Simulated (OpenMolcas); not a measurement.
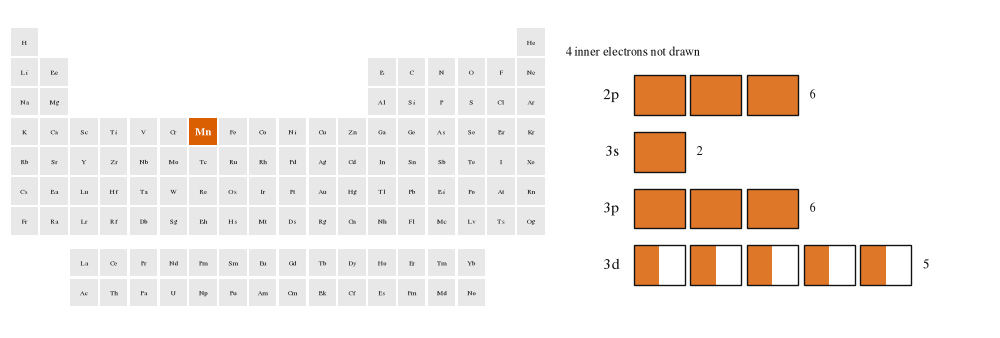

Fig. 1: Left, the place of manganese in the periodic table; right, the outer shells of the leading configuration of the lowest level: a box for each of the 2l + 1 orbitals, shaded by the share of the shell that is filled, with the electron count at the right.

# Multiconfigurational calculation for Mn²⁺ (part 1 of 2)

- system: Mn²⁺, among 4 point charges of −2 e at 2.09 Å, tetrahedron (Td), whose field is part of the energies.
- method: state-averaged CASSCF, active space 5 electrons in the shell 3d, basis ANO-RCC-VDZP, DKH2 scalar Hamiltonian, spin-orbit coupling by RASSI with atomic mean-field integrals (OpenMolcas)

**Input file**
```
&GATEWAY
Coord
1

Mn 0.0 0.0 0.0
Basis=ANO-RCC-VDZP
Group=NoSym
NoMove
AngMom=0.0 0.0 0.0
AMFI
XField
4 Angstrom 0
1.206662 1.206662 1.206662 -2.000000
1.206662 -1.206662 -1.206662 -2.000000
-1.206662 1.206662 -1.206662 -2.000000
-1.206662 -1.206662 1.206662 -2.000000
&SEWARD
&RASSCF
FileOrb=start.orb
Symmetry=1
Spin=6
nActEl=5 0 0
Inactive=9
Ras2=5
CIRoot=1 1 1
SDav=1
CIMx=300
Iter=120 100
PrWF=0.3
OrbListing=Nothing
MaxOrb=0
>>> COPY $Project.JobIph JOB001
&RASSCF
FileOrb=start.orb
Symmetry=1
Spin=4
nActEl=5 0 0
Inactive=9
Ras2=5
CIRoot=24 24 1
SDav=24
CIMx=300
Iter=120 100
PrWF=0.3
OrbListing=Nothing
MaxOrb=0
>>> COPY $Project.JobIph JOB002
&RASSCF
FileOrb=start.orb
Symmetry=1
Spin=2
nActEl=5 0 0
Inactive=9
Ras2=5
CIRoot=75 75 1
SDav=75
CIMx=300
Iter=120 100
PrWF=0.3
OrbListing=Nothing
MaxOrb=0
>>> COPY $Project.JobIph JOB003
&RASSI
NrOfJobIphs=3 1 24 75
1
1 2 3 4 5 6 7 8 9 10 11 12 13 14 15 16 17 18 19 20 21 22 23 24
1 2 3 4 5 6 7 8 9 10 11 12 13 14 15 16 17 18 19 20 21 22 23 24 25 26 27
28 29 30 31 32 33 34 35 36 37 38 39 40 41 42 43 44 45 46 47 48 49 50 51
52 53 54 55 56 57 58 59 60 61 62 63 64 65 66 67 68 69 70 71 72 73 74 75
IphNames
JOB001
JOB002
JOB003
EJob
SpinOrbit
DIPRint=1.0
SOCoupling=1000.0
Subsets=2
Property=9
'ANGMOM' 1 'ANGMOM' 2 'ANGMOM' 3 'MLTPL  1' 1 'MLTPL  1' 2 'MLTPL  1' 3
'AMFI' 1 'AMFI' 2 'AMFI' 3
SOProperty=3
'ANGMOM' 1 'ANGMOM' 2 'ANGMOM' 3
```

The file start.orb holds starting orbitals from an earlier step. A driver script formed the levels outside the program, from RASSI's spin-orbit matrix and the active-space energies, averaged over the components of each term or state.

Hardware: 1 CPU thread, shared host.

Command:
```bash
OMP_NUM_THREADS=1 MOLCAS_MEM=1689 MOLCAS_PROJECT=a pymolcas a.inp > a.log  # once for each step of the input, in one work folder
```

**The program's output (extracts)**
```
--- SEWARD ---
Basis set label: MN.ANO-RCC...5S4P2D1F.

      Electronic valence basis set:
      ------------------
      Associated Effective Charge  25.000000 au
      Associated Actual Charge     25.000000 au
      Nuclear Model: Point charge

      Shell  nPrim  nBasis  Cartesian Spherical Contaminant
         s      21       5        X
         p      15       4        X
         d      10       2                 X
         f       6       1                 X
                  Relativistic Douglas-Kroll-Hess integrals:
                    - DKH order of Hamiltonian: 2
                    - DKH order of Properties : 0
                  Atomic mean-field integrals
--- RASSCF ---
Wave function specifications:
      -----------------------------

      Number of closed shell electrons          18
      Number of electrons in active shells       5
      Max number of holes in RAS1 space          0
      Max nr of electrons in RAS3 space          0
      Number of inactive orbitals                9
      Number of active orbitals                  5
      Number of secondary orbitals              20
      Spin quantum number                      2.5
      State symmetry                             1
Orbital specifications:
      -----------------------

      Symmetry species                           1
                                                 a
      Frozen orbitals                            0
      Inactive orbitals                          9
      Active orbitals                            5
      RAS1 orbitals                              0
      RAS2 orbitals                              5
      RAS3 orbitals                              0
      Secondary orbitals                        20
      Deleted orbitals                           0
      Number of basis functions                 34
      Number of CSFs                             1
      Number of root(s) required                 1
      Iter CI   SX   CI       RASSCF       Energy    max ROT     max BLB   max BLB  Level Ln srch  Step   QN
          iter iter root      energy       change     param      element    value   shift minimum  type update
 Nr of preliminary CI iterations:   1
      Total energies have been shifted. Add                -1000.00 au
        1   1    7    1  -160.63190962    0.00E+00  -6.26E-02   13  26 1  1.02E-01*  0.26   0.00    SX    NO
        2   1    7    1  -160.65724327   -2.53E-02*  2.48E-02    9  22 1  9.89E-02*  0.37   0.00    SX    NO
        3   1    7    1  -160.66197433   -4.73E-03*  1.43E-02    8  21 1 -4.17E-02*  0.31   0.00    SX    NO
        4   1    7    1  -160.66304062   -1.07E-03* -7.42E-03    9  22 1  2.46E-02*  0.34   0.00    SX    NO
        5   1    6    1  -160.66335772   -3.17E-04*  2.74E-03    8  21 1 -1.34E-02*  0.32   0.66    QN   YES
        6   1    5    1  -160.66348474   -1.27E-04* -4.49E-04   13  21 1 -4.09E-04*  0.33   1.02    QN   YES
        7   1    5    1  -160.66348577   -1.03E-06* -2.50E-04   10  22 1 -1.46E-04*  0.33   1.56    LS   YES
        8   1    5    1  -160.66348592   -1.51E-07* -4.79E-05    9  22 1  1.33E-04*  0.33   1.00    QN   YES
        9   1    4    1  -160.66348594   -2.15E-08*  9.71E-06   13  26 1 -1.33E-05   0.33   1.11    QN   YES
       10   1    3    1  -160.66348594   -7.11E-10  -3.41E-06   12  25 1  4.16E-06   0.33   1.25    QN   YES
      Convergence after 10 iterations
       11   1    3    1  -160.66348594   -5.34E-11  -3.41E-06   14  27 1  5.75E-07   0.33   1.25    QN   YES
      Natural orbitals and occupation numbers for root  1
      sym 1:   1.000000   1.000000   1.000000   1.000000   1.000000
::    RASSCF root number  1 Total energy:  -1160.66348594
--- RASSCF ---
Wave function specifications:
      -----------------------------

      Number of closed shell electrons          18
      Number of electrons in active shells       5
      Max number of holes in RAS1 space          0
      Max nr of electrons in RAS3 space          0
      Number of inactive orbitals                9
      Number of active orbitals                  5
      Number of secondary orbitals              20
      Spin quantum number                      1.5
      State symmetry                             1
Orbital specifications:
      -----------------------

      Symmetry species                           1
                                                 a
      Frozen orbitals                            0
      Inactive orbitals                          9
      Active orbitals                            5
      RAS1 orbitals                              0
      RAS2 orbitals                              5
      RAS3 orbitals                              0
      Secondary orbitals                        20
      Deleted orbitals                           0
      Number of basis functions                 34
      Number of CSFs                            24
      Number of root(s) required                24
      Iter CI   SX   CI       RASSCF       Energy    max ROT     max BLB   max BLB  Level Ln srch  Step   QN
          iter iter root      energy       change     param      element    value   shift minimum  type update
 Nr of preliminary CI iterations:   1
      Total energies have been shifted. Add                -1000.00 au
        1   1    6    0  -160.48001382    0.00E+00   1.58E-02   10  23 1 -2.28E-02*  0.33   0.00    SX    NO
        2   1    6    0  -160.48140902   -1.40E-03* -4.86E-03    7  21 1 -2.67E-02*  0.30   0.00    SX    NO
        3   1    6    0  -160.48163914   -2.30E-04*  3.82E-03    7  21 1  8.75E-03*  0.31   0.00    SX    NO
        4   1    6    0  -160.48170159   -6.24E-05* -1.99E-03    7  21 1 -6.78E-03*  0.30   0.00    SX    NO
        5   1    6    0  -160.48172086   -1.93E-05* -7.44E-04    7  21 1  3.47E-03*  0.31   0.64    QN   YES
        6   1    5    0  -160.48173046   -9.60E-06*  7.88E-05    7  21 1 -5.37E-05   0.31   1.01    QN   YES
        7   1    4    0  -160.48173048   -2.78E-08*  4.80E-05    7  21 1 -2.70E-05   0.31   1.54    QN   YES
        8   1    3    0  -160.48173049   -4.51E-09   1.89E-06   12  25 1  2.81E-06   0.31   1.02    QN   YES
      Convergence after  8 iterations
        9   1    3    0  -160.48173049   -2.89E-11   1.89E-06    7  21 1  9.73E-07   0.31   1.02    QN   YES
      Natural orbitals and occupation numbers for root  1
      sym 1:   0.819130   0.998208   1.178884   0.692457   1.311321
      Natural orbitals and occupation numbers for root  2
      sym 1:   0.677941   0.995188   1.159934   0.836747   1.330190
      Natural orbitals and occupation numbers for root  3
      sym 1:   0.898078   0.624395   1.385634   0.987845   1.104049
::    RASSCF root number  1 Total energy:  -1160.52161603
::    RASSCF root number  2 Total energy:  -1160.52161603
::    RASSCF root number  3 Total energy:  -1160.52161603
::    RASSCF root number  4 Total energy:  -1160.52025614
::    RASSCF root number  5 Total energy:  -1160.52025614
::    RASSCF root number  6 Total energy:  -1160.52025614
::    RASSCF root number  7 Total energy:  -1160.52005636
::    RASSCF root number  8 Total energy:  -1160.51964744
::    RASSCF root number  9 Total energy:  -1160.51964744
::    RASSCF root number 10 Total energy:  -1160.49615408
::    RASSCF root number 11 Total energy:  -1160.49615408
::    RASSCF root number 12 Total energy:  -1160.49615408
::    RASSCF root number 13 Total energy:  -1160.48576129
::    RASSCF root number 14 Total energy:  -1160.48576129
::    RASSCF root number 15 Total energy:  -1160.48576129
::    RASSCF root number 16 Total energy:  -1160.48479889
::    RASSCF root number 17 Total energy:  -1160.48479889
::    RASSCF root number 18 Total energy:  -1160.42385984
::    RASSCF root number 19 Total energy:  -1160.42299158
::    RASSCF root number 20 Total energy:  -1160.42299158
::    RASSCF root number 21 Total energy:  -1160.42299158
::    RASSCF root number 22 Total energy:  -1160.42279517
::    RASSCF root number 23 Total energy:  -1160.42279517
::    RASSCF root number 24 Total energy:  -1160.42279517
--- RASSCF ---
Wave function specifications:
      -----------------------------

      Number of closed shell electrons          18
      Number of electrons in active shells       5
      Max number of holes in RAS1 space          0
      Max nr of electrons in RAS3 space          0
      Number of inactive orbitals                9
      Number of active orbitals                  5
      Number of secondary orbitals              20
      Spin quantum number                      0.5
      State symmetry                             1
Orbital specifications:
      -----------------------

      Symmetry species                           1
                                                 a
      Frozen orbitals                            0
      Inactive orbitals                          9
      Active orbitals                            5
      RAS1 orbitals                              0
      RAS2 orbitals                              5
      RAS3 orbitals                              0
      Secondary orbitals                        20
      Deleted orbitals                           0
      Number of basis functions                 34
      Number of CSFs                            75
      Number of root(s) required                75
      Iter CI   SX   CI       RASSCF       Energy    max ROT     max BLB   max BLB  Level Ln srch  Step   QN
          iter iter root      energy       change     param      element    value   shift minimum  type update
 Nr of preliminary CI iterations:   1
      Total energies have been shifted. Add                -1000.00 au
        1   1    6    0  -160.37370026    0.00E+00   9.21E-03   10  23 1 -1.32E-02*  0.30   0.00    SX    NO
        2   1    6    0  -160.37418394   -4.84E-04*  2.86E-03    9  20 1 -1.63E-02*  0.29   0.00    SX    NO
        3   1    6    0  -160.37426894   -8.50E-05* -2.41E-03    9  20 1  5.77E-03*  0.30   0.00    SX    NO
        4   1    6    0  -160.37429390   -2.50E-05*  1.24E-03    9  20 1 -4.45E-03*  0.29   0.00    SX    NO
        5   1    6    0  -160.37430224   -8.34E-06* -5.01E-04    9  20 1  2.40E-03*  0.29   0.63    QN   YES
        6   1    4    0  -160.37430683   -4.59E-06*  5.56E-05   10  19 1  3.72E-05   0.29   1.01    QN   YES
        7   1    4    0  -160.37430684   -1.22E-08*  3.62E-05    9  20 1 -1.62E-05   0.29   1.60    QN   YES
        8   1    3    0  -160.37430685   -2.21E-09   7.93E-07    9  20 1  1.72E-06   0.29   1.01    QN   YES
      Convergence after  8 iterations
        9   1    3    0  -160.37430685   -8.64E-12   7.93E-07    9  20 1  5.69E-07   0.29   1.01    QN   YES
      Natural orbitals and occupation numbers for root  1
      sym 1:   0.705128   1.284423   0.713257   1.317797   0.979397
      Natural orbitals and occupation numbers for root  2
      sym 1:   0.709194   0.702074   1.288746   0.983742   1.316244
      Natural orbitals and occupation numbers for root  3
      sym 1:   0.727893   0.724307   0.959535   1.325810   1.262455
::    RASSCF root number  1 Total energy:  -1160.46123840
::    RASSCF root number  2 Total energy:  -1160.46123840
::    RASSCF root number  3 Total energy:  -1160.46123840
::    RASSCF root number  4 Total energy:  -1160.46060015
::    RASSCF root number  5 Total energy:  -1160.46038452
::    RASSCF root number  6 Total energy:  -1160.46038452
::    RASSCF root number  7 Total energy:  -1160.46038452
::    RASSCF root number  8 Total energy:  -1160.45962367
::    RASSCF root number  9 Total energy:  -1160.45962367
::    RASSCF root number 10 Total energy:  -1160.45962367
::    RASSCF root number 11 Total energy:  -1160.45941703
::    RASSCF root number 12 Total energy:  -1160.45923797
::    RASSCF root number 13 Total energy:  -1160.45923797
::    RASSCF root number 14 Total energy:  -1160.43685583
::    RASSCF root number 15 Total energy:  -1160.43685583
::    RASSCF root number 16 Total energy:  -1160.43685583
::    RASSCF root number 17 Total energy:  -1160.43213525
::    RASSCF root number 18 Total energy:  -1160.43213525
::    RASSCF root number 19 Total energy:  -1160.42769010
::    RASSCF root number 20 Total energy:  -1160.42769010
::    RASSCF root number 21 Total energy:  -1160.42769010
::    RASSCF root number 22 Total energy:  -1160.42739109
::    RASSCF root number 23 Total energy:  -1160.42435406
::    RASSCF root number 24 Total energy:  -1160.42435406
::    RASSCF root number 25 Total energy:  -1160.42435406
::    RASSCF root number 26 Total energy:  -1160.41344562
::    RASSCF root number 27 Total energy:  -1160.41344562
::    RASSCF root number 28 Total energy:  -1160.41344562
::    RASSCF root number 29 Total energy:  -1160.41251705
::    RASSCF root number 30 Total energy:  -1160.41251705
```

(Continued in part 2.) Outcome of the run: converged.

Time and hardware: the OpenMolcas run behind this took 25 s of wall time on one thread (processor not recorded).
